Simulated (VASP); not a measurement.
# Ge2Sb2Te5: formation energy of Bi on the Te site, part 2 of 6

How easily does Bi on the Te site form in Ge2Sb2Te5? The host is relaxed first, then a supercell is run with and without the defect. The start is a computed cell from the Materials Project.

VASP 6.6.1, plane waves and PAW; the level of theory is named at each step.

So far. Step 2 (Relaxing the host crystal): The run ended after 11 ionic steps, 0.110 eV below its first step, once forces and stress met EDIFFG = -0.03. The relaxed cell has a = 4.244, c = 16.620 Å (conventional setting).

## (3) Relax the host again, on a new basis

Level of this step: PBEsol; plane waves and PAW (Te, Sb, Ge) (VASP).

The volume changed by more than 5 %, so the plane waves of the start no longer fit; a second relaxation removes that error.

The input, INCAR:

```
SYSTEM = Ge2Sb2Te5
PREC = Normal
ENCUT = 350
EDIFF = 1E-05
NELM = 120
ISMEAR = 0
SIGMA = 0.05
LREAL = Auto
ALGO = Fast
GGA = PS
NBANDS = 33
LORBIT = 11
LWAVE = .FALSE.
LCHARG = .FALSE.
KPAR = 2
NCORE = 2
LASPH = .TRUE.
IBRION = 2
NSW = 30
ISIF = 3
EDIFFG = -0.03
POTIM = 0.4
```

The input, POSCAR:

```
Ge2Sb2Te5
1.0
    4.2443427752      0.0000000000      0.0000000000
   -2.1221713876      3.6757086658      0.0000000000
    0.0000000000      0.0000000000     16.6203038487
Te Sb Ge
5 2 2
Direct
    0.6666666667      0.3333333333      0.4210052386
    0.3333333333      0.6666666667      0.5789947614
    0.3333333333      0.6666666667      0.1996236641
    0.6666666667      0.3333333333      0.8003763359
    0.0000000000      0.0000000000      0.0000000000
    0.0000000000      0.0000000000      0.3192951100
    0.0000000000      0.0000000000      0.6807048900
    0.6666666667      0.3333333333      0.1017084390
    0.3333333333      0.6666666667      0.8982915610
```

The input, KPOINTS:

```
Automatic mesh
0
Gamma
4 4 1
0 0 0
```

Potentials, in the order of the species: Te, Sb and Ge (PBE family, release 64).

Launch:

```console
$ mpirun -np 4 vasp_std
```

What it wrote:

```text
[banner, memory and clock lines left out]
running    4 mpi-ranks, on    1 nodes
 distrk:  each k-point on    2 cores,    2 groups
 distr:  one band on    2 cores,    1 groups

 POSCAR found type information on POSCAR TeSbGe
 POSCAR found :  3 types and       9 ions
 [... a notice as in an earlier step ...]

 LDA part: xc-table for (Slater+PW92), standard interpolation
 POSCAR, INCAR and KPOINTS ok, starting setup
 FFT: planning ... GRIDC
 FFT: planning ... GRID_SOFT
 FFT: planning ... GRID
 WAVECAR not read
 entering main loop
       N       E                     dE             d eps       ncg     rms          rms(c)
DAV:   1     0.174553517208E+03    0.17455E+03   -0.13475E+04   264   0.845E+02
DAV:   2    -0.208560462052E+02   -0.19541E+03   -0.18471E+03   332   0.156E+02
DAV:   3    -0.374586170402E+02   -0.16603E+02   -0.15977E+02   336   0.459E+01
DAV:   4    -0.379144638383E+02   -0.45585E+00   -0.45179E+00   336   0.807E+00
DAV:   5    -0.379259498774E+02   -0.11486E-01   -0.11466E-01   335   0.145E+00    0.129E+01
RMM:   6    -0.377734257809E+02    0.15252E+00   -0.30920E-01   264   0.141E+00    0.775E+00
RMM:   7    -0.380137062215E+02   -0.24028E+00   -0.35673E-01   264   0.148E+00    0.349E+00
RMM:   8    -0.377208497170E+02    0.29286E+00   -0.13723E-01   265   0.992E-01    0.358E-01
RMM:   9    -0.377190274580E+02    0.18223E-02   -0.13400E-02   270   0.421E-01    0.202E-01
RMM:  10    -0.377191452601E+02   -0.11780E-03   -0.30036E-03   279   0.187E-01    0.751E-02
RMM:  11    -0.377191807837E+02   -0.35524E-04   -0.55591E-04   293   0.856E-02    0.466E-02
RMM:  12    -0.377191869723E+02   -0.61886E-05   -0.96593E-05   248   0.360E-02
   1 F= -.37719187E+02 E0= -.37717970E+02  d E =-.377192E+02
 curvature:   0.00 expect dE= 0.000E+00 dE for cont linesearch  0.000E+00
 trial: gam= 0.00000 g(F)=  0.456E-04 g(S)=  0.827E-04 ort = 0.000E+00 (trialstep = 0.100E+01)
 search vector abs. value=  0.128E-03
 reached required accuracy - stopping structural energy minimisation
```

It took 4.6 s on 4 MPI ranks of AMD EPYC 7R13 (Zen 3), shared host; peak memory 0.51 GiB; 16 s of CPU time.

Parts of OUTCAR (step 3):

```text
  LATTYP: Found a hexagonal cell.
 ALAT       =     4.2443427752
 C/A-ratio  =     3.9158721925

The static configuration has the point symmetry D_3d.

 Found      4 irreducible k-points:

   ENCUT  =  350.0 eV  25.72 Ry    5.07 a.u.   6.47  6.47 25.35*2*pi/ulx,y,z

   NELECT =      48.0000    total number of electrons

 E-fermi :   6.5802

 k-point     1 :       0.0000    0.0000    0.0000
  band No.  band energies     occupation
    ...
     20       5.0754      2.00000
     21       5.0754      2.00000
     22       5.3665      2.00000
     23       5.6750      2.00000
     24       6.5456      1.67182
     25       6.6294      0.16395
     26       6.6294      0.16395
     27       6.7088      0.00027
     28       7.4000      0.00000
     29       7.4006      0.00000
    ...

 k-point     2 :       0.2500   -0.0000    0.0000
  band No.  band energies     occupation
    ...
     20       4.5646      2.00000
     21       4.9255      2.00000
     22       5.2009      2.00000
     23       5.8192      2.00000
     24       5.9745      2.00000
     25       7.1319      0.00000
     26       7.3399      0.00000
     27       7.5310      0.00000
     28       8.1159      0.00000
     29       8.1302      0.00000
    ...

  Total        0.0276993      0.0276993      0.1332466      0.0000000      0.0000000      0.0000000
  in kB        0.1711549      0.1711549      0.8233346      0.0000000      0.0000000      0.0000000
  external PRESSURE =       0.3885482 kB  Pullay stress =       0.0000000 kB

  energy-cutoff  :      350.00
  volume of cell :      259.29
      direct lattice vectors                 reciprocal lattice vectors
     4.244342775  0.000000000  0.000000000     0.235607738  0.136028191  0.000000000
    -2.122171388  3.675708666  0.000000000     0.000000000  0.272056382  0.000000000
     0.000000000  0.000000000 16.620303849     0.000000000  0.000000000  0.060167372

 POSITION                                       TOTAL-FORCE (eV/Angst)
 -----------------------------------------------------------------------------------
      2.12217      1.22524      6.99723        -0.000000      0.000000      0.010175
     -0.00000      2.45047      9.62307         0.000000     -0.000000     -0.010175
     -0.00000      2.45047      3.31781         0.000000     -0.000000      0.005036
      2.12217      1.22524     13.30250        -0.000000      0.000000     -0.005036
      0.00000      0.00000      0.00000         0.000000      0.000000      0.000000
      0.00000      0.00000      5.30678         0.000000     -0.000000     -0.014163
      0.00000      0.00000     11.31352         0.000000      0.000000      0.014163
      2.12217      1.22524      1.69043        -0.000000     -0.000000     -0.016146
     -0.00000      2.45047     14.92988        -0.000000      0.000000      0.016146
 -----------------------------------------------------------------------------------
    total drift:                                0.000000     -0.000000      0.000000

  FREE ENERGIE OF THE ION-ELECTRON SYSTEM (eV)
  ---------------------------------------------------
  free  energy   TOTEN  =       -37.7191869723 eV

  energy  without entropy=      -37.7167530369  energy(sigma->0) =      -37.71797000

 total charge
# of ion       s       p       d       tot
------------------------------------------
    1        1.416   1.883   0.034   3.333
    2        1.416   1.883   0.034   3.333
    3        1.391   1.931   0.038   3.360
    4        1.391   1.931   0.038   3.360
    5        1.385   1.934   0.038   3.357
    6        1.288   0.987   0.052   2.326
    7        1.288   0.987   0.052   2.326
    8        1.327   0.782   0.055   2.165
    9        1.327   0.782   0.055   2.165
--------------------------------------------------
tot         12.230  13.100   0.395  25.726

[... 5 parts as in an earlier step ...]

[... 4 further parts left out ...]
```

Little changed from the start: no atom moved by 0.005 Å and no cell edge by 0.1 %.

Numbers from this step:

| Item | Value |
| --- | --- |
| electronic steps | 12 |
| Fermi energy | 6.580 eV |
| gap on the k-mesh | 0.08380 eV |
| least direct gap on the k-mesh | 0.08380 eV |

The start already met the threshold, so nothing moved.

## (4) The supercell without the defect

System of this step: Ge2Sb2Te5. The structure is trigonal, space group P-3m1 (No. 164). Conventional cell: a = 4.244 Å, b = 4.244 Å, c = 16.620 Å, α = 90.00°, β = 90.00°, γ = 120.00°. Nearest to Te lie 3 Sb at 2.98 Å. Te has 3 Ge at 2.94 Å and 3 Sb at 3.16 Å nearest. Te has 6 Ge at 2.98 Å nearest. Nearest to Sb lie 6 Te at 2.98 to 3.16 Å. Nearest to Ge lie 6 Te at 2.94 to 2.98 Å. Farther neighbours and most contacts between anions are not listed.

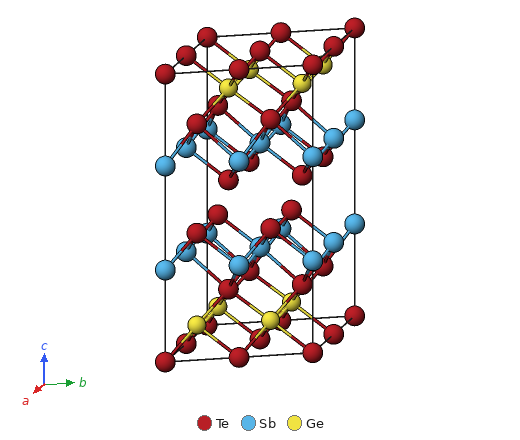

The cell of this step (tellurium red, antimony blue, germanium yellow). Bonds to atoms that aren't drawn are left out. Some periodic images of atoms are drawn too.

The same cell, mesh and cutoff without the defect give the energy to subtract and, in a gapped host, the band edges to count from, so that most errors cancel.

The input, INCAR:

```
SYSTEM = Ge2Sb2Te5
PREC = Normal
ENCUT = 300
EDIFF = 1E-05
NELM = 120
ISMEAR = 1
SIGMA = 0.2
LREAL = Auto
ALGO = Fast
GGA = PS
NBANDS = 124
LORBIT = 11
LWAVE = .FALSE.
LCHARG = .FALSE.
KPAR = 4
LASPH = .TRUE.
```

The input, POSCAR:

```
Ge2Sb2Te5
1.0
    8.4886855504      0.0000000000      0.0000000000
   -4.2443427752      7.3514173316      0.0000000000
    0.0000000000      0.0000000000     16.6203038487
Te Sb Ge
20 8 8
Direct
    0.3333333333      0.1666666667      0.4210052386
    0.3333333333      0.6666666666      0.4210052386
    0.8333333333      0.1666666667      0.4210052386
    0.8333333333      0.6666666666      0.4210052386
    0.1666666666      0.3333333334      0.5789947614
    0.1666666666      0.8333333334      0.5789947614
    0.6666666666      0.3333333334      0.5789947614
    0.6666666667      0.8333333334      0.5789947614
    0.1666666666      0.3333333334      0.1996236641
    0.1666666666      0.8333333334      0.1996236641
    0.6666666666      0.3333333334      0.1996236641
    0.6666666667      0.8333333334      0.1996236641
    0.3333333333      0.1666666667      0.8003763359
    0.3333333333      0.6666666666      0.8003763359
    0.8333333333      0.1666666667      0.8003763359
    0.8333333333      0.6666666666      0.8003763359
    0.0000000000      0.0000000000      0.0000000000
    0.0000000000      0.5000000000      0.0000000000
    0.5000000000      0.0000000000      0.0000000000
    0.5000000000      0.5000000000      0.0000000000
    0.0000000000      0.0000000000      0.3192951100
    0.0000000000      0.5000000000      0.3192951100
    0.5000000000      0.0000000000      0.3192951100
    0.5000000000      0.5000000000      0.3192951100
    0.0000000000      0.0000000000      0.6807048900
    0.0000000000      0.5000000000      0.6807048900
    0.5000000000      0.0000000000      0.6807048900
    0.5000000000      0.5000000000      0.6807048900
    0.3333333333      0.1666666667      0.1017084390
    0.3333333333      0.6666666666      0.1017084390
    0.8333333333      0.1666666667      0.1017084390
    0.8333333333      0.6666666666      0.1017084390
    0.1666666666      0.3333333334      0.8982915610
    0.1666666666      0.8333333334      0.8982915610
    0.6666666666      0.3333333334      0.8982915610
    0.6666666667      0.8333333334      0.8982915610
```

The input, KPOINTS:

```
Automatic mesh
0
Gamma
3 3 2
0 0 0
```

Launch:

```console
$ mpirun -np 4 vasp_std
```

What it wrote:

```text
[banner, memory and clock lines left out]
running    4 mpi-ranks, on    1 nodes
 distrk:  each k-point on    1 cores,    4 groups
 distr:  one band on    1 cores,    1 groups

 POSCAR found type information on POSCAR TeSbGe
 POSCAR found :  3 types and      36 ions
 [... a notice as in an earlier step ...]

 LDA part: xc-table for (Slater+PW92), standard interpolation
 POSCAR, INCAR and KPOINTS ok, starting setup
 FFT: planning ... GRIDC
 FFT: planning ... GRID_SOFT
 FFT: planning ... GRID
 WAVECAR not read
 entering main loop
       N       E                     dE             d eps       ncg     rms          rms(c)
DAV:   1     0.676036248523E+03    0.67604E+03   -0.49544E+04  1488   0.803E+02
DAV:   2    -0.786583320556E+02   -0.75469E+03   -0.71898E+03  1772   0.160E+02
DAV:   3    -0.148922562500E+03   -0.70264E+02   -0.68314E+02  1792   0.495E+01
DAV:   4    -0.151082619082E+03   -0.21601E+01   -0.21326E+01  1848   0.929E+00
DAV:   5    -0.151154359800E+03   -0.71741E-01   -0.71577E-01  1860   0.163E+00    0.250E+01
RMM:   6    -0.150446030470E+03    0.70833E+00   -0.17765E+00  1699   0.164E+00    0.150E+01
RMM:   7    -0.151194847076E+03   -0.74882E+00   -0.19317E+00  1788   0.168E+00    0.638E+00
RMM:   8    -0.150262175740E+03    0.93267E+00   -0.76569E-01  1789   0.114E+00    0.720E-01
RMM:   9    -0.150256923359E+03    0.52524E-02   -0.10254E-01  1780   0.509E-01    0.438E-01
RMM:  10    -0.150256861024E+03    0.62335E-04   -0.15226E-02  1793   0.220E-01    0.149E-01
RMM:  11    -0.150257134374E+03   -0.27335E-03   -0.40264E-03  1927   0.995E-02    0.100E-01
RMM:  12    -0.150257132790E+03    0.15841E-05   -0.55204E-04  1902   0.445E-02    0.393E-02
RMM:  13    -0.150257115325E+03    0.17465E-04   -0.91743E-05  1712   0.180E-02    0.117E-02
RMM:  14    -0.150257114758E+03    0.56690E-06   -0.17889E-05  1246   0.860E-03
   1 F= -.15025711E+03 E0= -.15026557E+03  d E =0.253706E-01
```

Wall time 69 s (4 MPI ranks); peak memory 1.6 GiB; 4.5 min of CPU time.

Parts of OUTCAR (step 4):

```text
  LATTYP: Found a hexagonal cell.
 ALAT       =     8.4886855504
 C/A-ratio  =     1.9579360962

The static configuration has the point symmetry D_3d.

 Found      6 irreducible k-points:

   k-points           NKPTS =      6   k-points in BZ     NKDIM =      6   number of bands    NBANDS=    124

   dimension x,y,z NGX =    36 NGY =   36 NGZ =   70
   dimension x,y,z NGXF=    72 NGYF=   72 NGZF=  140

   ENCUT  =  300.0 eV  22.05 Ry    4.70 a.u.  11.99 11.99 23.47*2*pi/ulx,y,z

   NELECT =     192.0000    total number of electrons

 E-fermi :   6.5521

 k-point     1 :       0.0000    0.0000    0.0000
  band No.  band energies     occupation
    ...
     92       5.6884      2.00000
     93       5.7595      2.00000
     94       5.7595      2.00000
     95       5.7595      2.00000
     96       6.5531      0.99124
     97       6.6351      0.35994
     98       6.6351      0.35994
     99       6.7137      0.01594
    100       6.9490     -0.01681
    101       6.9490     -0.01681
    ...

 k-point     2 :       0.3333   -0.0000    0.0000
  band No.  band energies     occupation
    ...
     92       5.5758      2.00000
     93       5.5758      2.00000
     94       5.6783      2.00000
     95       5.8992      2.00004
     96       6.2966      2.07013
     97       7.0024     -0.00654
     98       7.0329     -0.00352
     99       7.3228     -0.00000
    100       7.4242     -0.00000
    101       7.4242     -0.00000
    ...

  Total        0.0750691      0.0750691      5.0271130     -0.0000000      0.0000000      0.0000000
  in kB        0.1159635      0.1159635      7.7656666     -0.0000000      0.0000000      0.0000000
  external PRESSURE =       2.6658646 kB  Pullay stress =       0.0000000 kB

  energy-cutoff  :      300.00
  volume of cell :     1037.17
      direct lattice vectors                 reciprocal lattice vectors
     8.488685550  0.000000000  0.000000000     0.117803869  0.068014095  0.000000000
    -4.244342775  7.351417332  0.000000000     0.000000000  0.136028191  0.000000000
     0.000000000  0.000000000 16.620303849     0.000000000  0.000000000  0.060167372

 POSITION                                       TOTAL-FORCE (eV/Angst)
 -----------------------------------------------------------------------------------
      2.12217      1.22524      6.99723         0.000000     -0.000000      0.059735
     -0.00000      4.90094      6.99723        -0.000000     -0.000000      0.059735
      6.36651      1.22524      6.99723         0.000000     -0.000000      0.059735
      4.24434      4.90094      6.99723         0.000000     -0.000000      0.059735
     -0.00000      2.45047      9.62307         0.000000      0.000000     -0.059735
     -2.12217      6.12618      9.62307        -0.000000      0.000000     -0.059735
      4.24434      2.45047      9.62307        -0.000000      0.000000     -0.059735
      2.12217      6.12618      9.62307         0.000000      0.000000     -0.059735
     -0.00000      2.45047      3.31781        -0.000000     -0.000000      0.013821
     -2.12217      6.12618      3.31781         0.000000      0.000000      0.013821
      4.24434      2.45047      3.31781        -0.000000     -0.000000      0.013821
      2.12217      6.12618      3.31781         0.000000     -0.000000      0.013821
      2.12217      1.22524     13.30250        -0.000000     -0.000000     -0.013821
     -0.00000      4.90094     13.30250         0.000000      0.000000     -0.013821
      6.36651      1.22524     13.30250        -0.000000      0.000000     -0.013821
      4.24434      4.90094     13.30250         0.000000      0.000000     -0.013821
      0.00000      0.00000      0.00000        -0.000000      0.000000     -0.000000
     -2.12217      3.67571      0.00000        -0.000000      0.000000     -0.000000
      4.24434      0.00000      0.00000        -0.000000      0.000000     -0.000000
      2.12217      3.67571      0.00000        -0.000000      0.000000     -0.000000
      0.00000      0.00000      5.30678        -0.000000     -0.000000     -0.050381
     -2.12217      3.67571      5.30678        -0.000000     -0.000000     -0.050381
      4.24434      0.00000      5.30678        -0.000000      0.000000     -0.050381
      2.12217      3.67571      5.30678        -0.000000      0.000000     -0.050381
      0.00000      0.00000     11.31352         0.000000      0.000000      0.050381
     -2.12217      3.67571     11.31352         0.000000      0.000000      0.050381
      4.24434      0.00000     11.31352         0.000000      0.000000      0.050381
      2.12217      3.67571     11.31352        -0.000000     -0.000000      0.050381
      2.12217      1.22524      1.69043         0.000000     -0.000000     -0.059339
     -0.00000      4.90094      1.69043        -0.000000      0.000000     -0.059339
      6.36651      1.22524      1.69043        -0.000000     -0.000000     -0.059339
      4.24434      4.90094      1.69043        -0.000000      0.000000     -0.059339
     -0.00000      2.45047     14.92988         0.000000     -0.000000      0.059339
     -2.12217      6.12618     14.92988        -0.000000      0.000000      0.059339
      4.24434      2.45047     14.92988         0.000000     -0.000000      0.059339
      2.12217      6.12618     14.92988        -0.000000     -0.000000      0.059339
 -----------------------------------------------------------------------------------
    total drift:                                0.000002     -0.000001     -0.000000

  FREE ENERGIE OF THE ION-ELECTRON SYSTEM (eV)
  ---------------------------------------------------
  free  energy   TOTEN  =      -150.2571147578 eV

  energy  without entropy=     -150.2824853556  energy(sigma->0) =     -150.26557162

 total charge
# of ion       s       p       d       tot
------------------------------------------
    1        1.413   1.891   0.033   3.337
    2        1.413   1.891   0.033   3.337
    3        1.413   1.891   0.033   3.337
    4        1.413   1.891   0.033   3.337
    5        1.413   1.891   0.033   3.337
    6        1.413   1.891   0.033   3.337
    7        1.413   1.891   0.033   3.337
    8        1.413   1.891   0.033   3.337
    9        1.390   1.937   0.038   3.365
   10        1.390   1.937   0.038   3.365
   11        1.390   1.937   0.038   3.365
   12        1.390   1.937   0.038   3.365
   13        1.390   1.937   0.038   3.365
   14        1.390   1.937   0.038   3.365
   15        1.390   1.937   0.038   3.365
   16        1.390   1.937   0.038   3.365
   17        1.385   1.938   0.037   3.360
   18        1.385   1.938   0.037   3.360
   19        1.385   1.938   0.037   3.360
   20        1.385   1.938   0.037   3.360
   21        1.291   0.984   0.052   2.327
   22        1.291   0.984   0.052   2.327
   23        1.291   0.984   0.052   2.327
   24        1.291   0.984   0.052   2.327
   25        1.291   0.984   0.052   2.327
   26        1.291   0.984   0.052   2.327
   27        1.291   0.984   0.052   2.327
   28        1.291   0.984   0.052   2.327
   29        1.330   0.782   0.055   2.166
   30        1.330   0.782   0.055   2.166
   31        1.330   0.782   0.055   2.166
   32        1.330   0.782   0.055   2.166
   33        1.330   0.782   0.055   2.166
   34        1.330   0.782   0.055   2.166
   35        1.330   0.782   0.055   2.166
   36        1.330   0.782   0.055   2.166
--------------------------------------------------
tot         48.933  52.502   1.570 103.005

[... 1 part as in an earlier step ...]

[... 7 further parts left out ...]
```

Numbers from this step:

| Property | Result |
| --- | --- |
| electronic steps | 14 |
| electrons | 192 |
| free energy (TOTEN) | -150.2571 eV |
| energy at zero smearing | -150.2656 eV |
| Fermi energy | 6.552 eV |

(Part 2 of 6 ends here.)

[Lines on the potential files, build, host, timing and source positions are cut from VASP's logs without a mark.]

[Logs are printed without paths, hosts, clocks, repeated set-up lines and the standing remarks that a program may print on its own settings, such as how far it seeks lower states.]

[Hosts, paths, dates, database ids (printed as entryN), source tags and the programs' standing remarks are cut or masked in the printed files.]

[Runs that stopped without an error message from VASP are left out.]

[In band tables of VASP the shares of atoms and orbitals are scaled to a sum of 1 inside the atoms' spheres.]
